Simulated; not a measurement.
Run report: TiAl, single-point calculation

System: TiAl (P4/mmm, 2 atoms in the cell).
Method: DFT, PBE, plane waves, PAW, no spin polarisation.

The structure derives from an entry of the Crystallography Open Database. Figures and captions count atoms from 1; the log counts them from 0 in places.

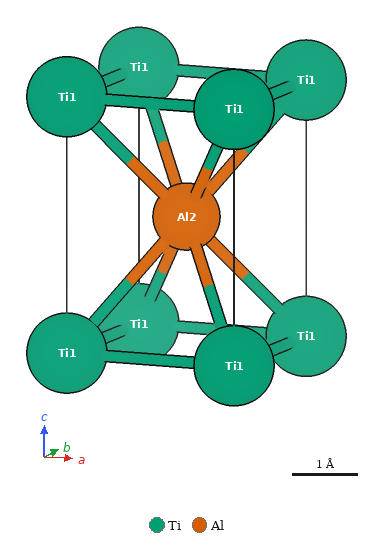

Fig. 1: The input geometry (ball-and-stick view of the cell of the calculation, seen slightly off an axis; atoms are numbered from 1 in the order of the input). An atom can appear more than once, as a periodic image.

Input:
```yaml
crystal:
  lattice:
    - [2.8373012679, 0.0, 0.0]
    - [0.0, 2.8373012679, 0.0]
    - [0.0, 0.0, 4.0591018139]
  atoms:
    - { symbol: Ti, position: [0.0, 0.0, 0.0] }
    - { symbol: Al, position: [0.5, 0.5, 0.5] }
basis:
  ecutwfc: 420
  ecutrho_ratio: 4
kpoints:
  mp_grid: { grid: [12, 12, 8] }
hamiltonian:
  xc: pbe
scf:
  occupations: { method: tetrahedron }
output:
  forces: true
  stress: true
  write_density: true
  write_potential: true
  elf: true
  volumetric_format: npy
```

Launch command:
```bash
dft run input.yaml --threads 4 --pin off --max-ram 9216MiB --backend cpu --events-out ev --progress --plain --runs-dir out
```

Log:
```
Warning: output.forces, output.stress, relax.cell or npt_langevin: where a Kohn–Sham band that disperses or a degenerate level is filled in part under the method tetrahedron, the forces or the stress that this run publishes need not agree with its energy (scf.occupations.method in the input reference, under Limitations); prefer a smearing scheme for the forces or the stress
Engine: dft, aarch64-unknown-linux-gnu
Pseudopotentials: kind: paw
Pseudopotential: Ti, paw, valence charge 12, recommended cutoff 420 eV (normal), Ti.paw
Pseudopotential: Al, paw, valence charge 3, recommended cutoff 420 eV (normal), Al.paw
Functional definition: PBE
  parameter kappa = 0.804
  parameter beta = 0.06672455060314922
  exchange = pbe_x(kappa = kappa, mu = beta*pi^2/3)
  correlation = pbe_c(beta = beta)
Crystal: 2 atoms, lattice volume = 32.677 Å³
Basis set: ecut = 420 eV, 657 PW (Γ), exchange–correlation on 40×40×60 points (8 copies of the dense FFT grid, shifted against one another)
Bands: 12, of which v1, the nominal top of the filled ones, is band 8 counted from 1 (7 counted from 0)
Symmetry: 16 space group operations
Space group: P4/mmm (ITA 123), of the structure as read, at distance tolerance 3.2e-5 Å
k-points: 140 of 1152
Non-local potential: Ti, projectors of the file, l = 0: 3, l = 1: 2, l = 2: 3, l = 3: 1
Non-local potential: Al, projectors of the file, l = 0: 2, l = 1: 2, l = 2: 1
PAW form: soft (Blöchl's): semilocal exchange-correlation on the pseudo side does not see the compensation charge
PAW one-centre angular grid: Ti, 590 points (default); XC on 64 Gauss nodes
PAW one-centre angular grid: Al, 110 points (default); XC on 64 Gauss nodes
Initial density: superposition of atomic densities (neutral atoms: chi_scale 0, normalization atom), corrected by the library's trained network
Initial wavefunctions: pseudopotential atomic-orbital guess
Functional: x = pbe(κ = 0.804, μ = 0.2195149727645171), c = pbe(β = 0.06672455060314922)
SCF iter   1: F=—  HF=-3037.982170 eV  |F-HF|=—  |Δ(HF+E_count)|=         —  Δρ=3.40e-3  dr2=2.55e-3  ethr=1.77e-3  ⟨swp⟩=5.2  Hψ=8660  notcnv=0
preconditioner: auto → none  [metal: no gap  n_scr=6 (ndim 8)  ℏωp=17.2 eV  f_vac=0.000  sad-step TF]
SCF iter   2: F=—  HF=-3037.981911 eV  |F-HF|=—  |Δ(HF+E_count)|=   2.59e-4  Δρ=1.79e-3  dr2=5.35e-4  ethr=1.70e-5  ⟨swp⟩=2.0  Hψ=3356  notcnv=0  defer=9
SCF iter   3: F=—  HF=-3037.982083 eV  |F-HF|=—  |Δ(HF+E_count)|=   1.72e-4  Δρ=1.20e-3  dr2=6.91e-4  ethr=3.56e-6  ⟨swp⟩=2.0  Hψ=3141  notcnv=0  defer=16
SCF iter   4: F=—  HF=-3037.981945 eV  |F-HF|=—  |Δ(HF+E_count)|=   1.39e-4  Δρ=1.87e-4  dr2=8.53e-6  ethr=3.56e-6  ⟨swp⟩=2.5  Hψ=2890  notcnv=0  defer=16
SCF iter   5: F=—  HF=-3037.981981 eV  |F-HF|=—  |Δ(HF+E_count)|=   3.63e-5  Δρ=2.70e-5  dr2=1.31e-7  ethr=5.69e-8  ⟨swp⟩=2.6  Hψ=3018  notcnv=0  defer=16
SCF iter   6: F=-3037.981981 eV  HF=-3037.981981 eV  |F-HF|=6.64e-9  |Δ(HF+E_count)|=   1.59e-7  Δρ=6.04e-6  dr2=1.23e-8  ethr=6.67e-10  ⟨swp⟩=6.3  Hψ=7366  notcnv=0
SCF 1 converged in 6 iterations: F = -3037.981981 eV  dr2 = 1.23e-8
  greatest PAW one-centre occupation: 0.999 electrons in one spin orbital (limit 2), on the Ti atom at site 0 (counted from 0), in its partial waves of l = 0
SCF converged after 6 iterations
Stability not checked: this state was not tested for a lower state beside it, because cold or Methfessel-Paxton smearing, or corrected tetrahedra, fill the levels in a way that the test cannot read (fill_not_monotonic; see scf.lower_state_search)
Free energy (F): -3037.981981 eV
Harris-Foulkes:  -3037.981981 eV  (|F-HF|=6.64e-9)
Internal energy: -3037.982004 eV  (E = F + TS)
E sigma→0 (E₀):  -3037.981981 eV
Entropy (-TS):   0.000023 eV (0.012 meV/atom)
Fermi energy:    10.895563 eV
--- Per-component energies (eV) ---
  E_band       = -166.276794
  E_kinetic    = 296.136635
  E_local      = -1078.127518  (includes V_loc(G=0)·N_el)
  E_nonlocal   = 19.060099
  E_hartree    = 461.656061
  E_xc         = -137.636010
  E_vxc        = -151.475832  (∫ρ·V_xc dr)
  E_paw        = -1515.491464  (= ΣΔE_a)
  E_vpaw       = -175.186731  (= ΣTr[D̂ρ^β])
  E_aug_tail   = 0.000119  (compensation charges beyond the density's cutoff)
  E_ewald      = -1083.579927
  E_smearing   = 0.000023  (= −TS)
  E_closure    = 0.000000  (closes the sum)
  Σ components = -3037.981981   (vs F -3037.981981, Δ=0.00e0)
--- Forces (eV/Å), atoms counted from 1 ---
  atom   1  Ti    -0.00000000     0.00000000     0.00000000
  atom   2  Al    -0.00000000     0.00000000     0.00000000
  max |Σ_I F_I| component: 2.96e-31 eV/Å
--- Stress (GPa, compression-positive) ---
       -0.933967       0.000000       0.000000
        0.000000      -0.933967       0.000000
        0.000000       0.000000      -0.310131
  P = ⅓ Tr σ = -0.7260 GPa (-7.260 kbar)
--- Band table (eV; the first three rows and the last of 140) ---
  k-point 0: bands = ["-45.7377", "-22.1376", "-21.7112", "-21.7112", "1.8921", "9.0535", "10.0471", "10.5920", "13.0067", "13.0067", "14.1304", "17.0771"]
  k-point 1: bands = ["-45.7376", "-22.1401", "-21.7111", "-21.7111", "2.0355", "8.4473", "10.0715", "10.8730", "12.9479", "12.9479", "14.1325", "17.5537"]
  k-point 2: bands = ["-45.7374", "-22.1462", "-21.7109", "-21.7109", "2.4435", "7.3066", "10.1319", "11.2369", "12.8145", "12.8145", "14.1376", "18.6926"]
  k-point 139: bands = ["-45.6292", "-22.1006", "-22.1006", "-22.0428", "8.3949", "8.6235", "8.6235", "12.5741", "13.0008", "13.5864", "14.9911", "14.9911"]
```

File rho_z.tsv:
```
# z_ang	rho[e/angstrom^3]
# format = dft-planar-average/11
# lattice	2.837301268	0.000000000	0.000000000
# lattice	0.000000000	2.837301268	0.000000000
# lattice	0.000000000	0.000000000	4.059101814
# sites	2
# site	22	0.000000000	0.000000000	0.000000000
# site	13	1.418650634	1.418650634	2.029550907
0.000000	1.411500e0
0.135303	1.340572e0
0.270607	1.138780e0
0.405910	8.534269e-1
0.541214	5.705868e-1
0.676517	3.672611e-1
0.811820	2.621188e-1
0.947124	2.217846e-1
1.082427	2.079756e-1
1.217731	2.026578e-1
1.353034	1.980806e-1
1.488337	1.915964e-1
1.623641	1.844522e-1
1.758944	1.785842e-1
1.894248	1.750549e-1
2.029551	1.738314e-1
2.164854	1.750549e-1
2.300158	1.785842e-1
2.435461	1.844522e-1
2.570764	1.915964e-1
2.706068	1.980806e-1
2.841371	2.026578e-1
2.976675	2.079756e-1
3.111978	2.217846e-1
3.247281	2.621188e-1
3.382585	3.672611e-1
3.517888	5.705868e-1
3.653192	8.534269e-1
3.788495	1.138780e0
3.923798	1.340572e0
```

File v_z.tsv:
```
# z_ang	v_es[eV]	v_tot[eV]
# format = dft-planar-average/11
# xc	pbe
# density_cutoff_ev	1680
# datasets	Ti=:simpson_from_first_knot:soft	Al=:simpson_from_first_knot:soft
# lattice	2.837301268	0.000000000	0.000000000
# lattice	0.000000000	2.837301268	0.000000000
# lattice	0.000000000	0.000000000	4.059101814
# sites	2
# site	22	0.000000000	0.000000000	0.000000000
# site	13	1.418650634	1.418650634	2.029550907
0.000000	-4.448584e-1	-1.312985e1
0.135303	-1.715379e-1	-1.276840e1
0.270607	6.403377e-1	-1.169110e1
0.405910	1.965469e0	-9.917696e0
0.541214	3.715531e0	-7.573298e0
0.676517	5.668172e0	-4.951961e0
0.811820	7.458009e0	-2.598056e0
0.947124	8.624490e0	-1.096978e0
1.082427	8.817019e0	-8.234706e-1
1.217731	8.184092e0	-1.507256e0
1.353034	7.161993e0	-2.528657e0
1.488337	6.230548e0	-3.632480e0
1.623641	5.667099e0	-4.574092e0
1.758944	5.422725e0	-5.157438e0
1.894248	5.338573e0	-5.458227e0
2.029551	5.316333e0	-5.547233e0
2.164854	5.338573e0	-5.458227e0
2.300158	5.422725e0	-5.157438e0
2.435461	5.667099e0	-4.574092e0
2.570764	6.230548e0	-3.632480e0
2.706068	7.161993e0	-2.528657e0
2.841371	8.184092e0	-1.507256e0
2.976675	8.817019e0	-8.234706e-1
3.111978	8.624490e0	-1.096978e0
3.247281	7.458009e0	-2.598056e0
3.382585	5.668172e0	-4.951961e0
3.517888	3.715531e0	-7.573298e0
3.653192	1.965469e0	-9.917696e0
3.788495	6.403377e-1	-1.169110e1
3.923798	-1.715379e-1	-1.276840e1
```

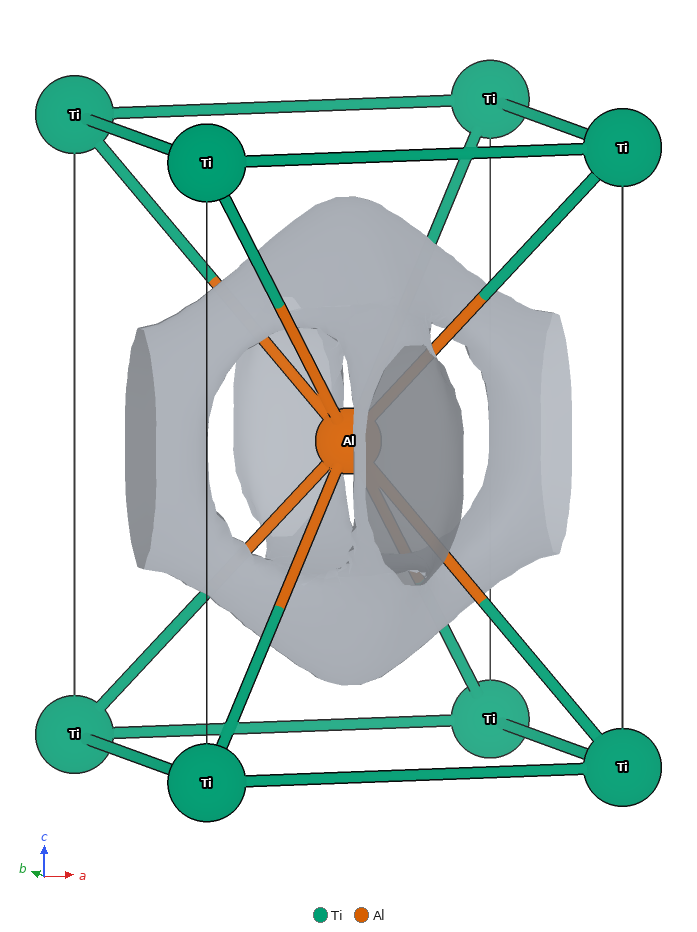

Fig. 2: Isosurface of the ELF at 0.65 (grey), seen slightly off an axis. Only the valence region is drawn (cores and ρ < 0.01 e/Å³ removed). Sticks mark near contacts. The outline is the cell set on symmetry axes. Profiles from the grid: Ti–Ti (2.84 Å): the ELF is about 0.30 at the midpoint. Al–Al (2.84 Å): the ELF peaks at about 0.70 between the atoms. In a PAW calculation such maps are meaningful between the atoms, not at the nuclei.

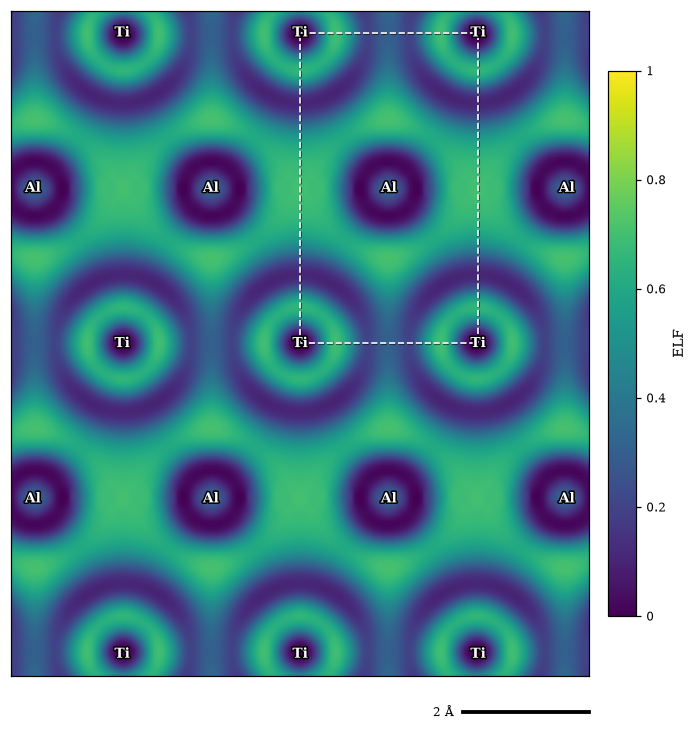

Fig. 3: Electron localisation function on the (101̄) plane of the conventional cell. Ti–Ti (2.84 Å): the ELF is about 0.30 at the midpoint. Al–Al (2.84 Å): the ELF peaks at about 0.70 between the atoms. Ti–Al (2.85 Å): the ELF is about 0.35 at the midpoint. The strong features right at Ti lie inside the PAW spheres (semicore, d or f shells) and say nothing about bonding.

Results in brief:

| quantity | value |
| --- | --- |
| outcome | converged |
| space group (tolerance 0.01 Å) | P4/mmm (123) |
| electrons treated | 15 |
| free energy | −3037.9820 eV |
| Fermi energy | 10.896 eV |
| pressure | −0.73 GPa |
| largest force (length of the vector) | under 0.001 eV/Å |
| hardware | 4 threads of Arm Neoverse V1, 112 GiB of memory available, shared host |
| wall time | 2.5 s (CPU time 4.7 s) |
| peak memory | 0.34 GiB |

Notes:

Settings chosen away from the usual ones: scf.occupations.width = null, scf.occupations.method = "tetrahedron". Warnings of the run: forces and stress from tetrahedron occupations may miss the slope of the energy.
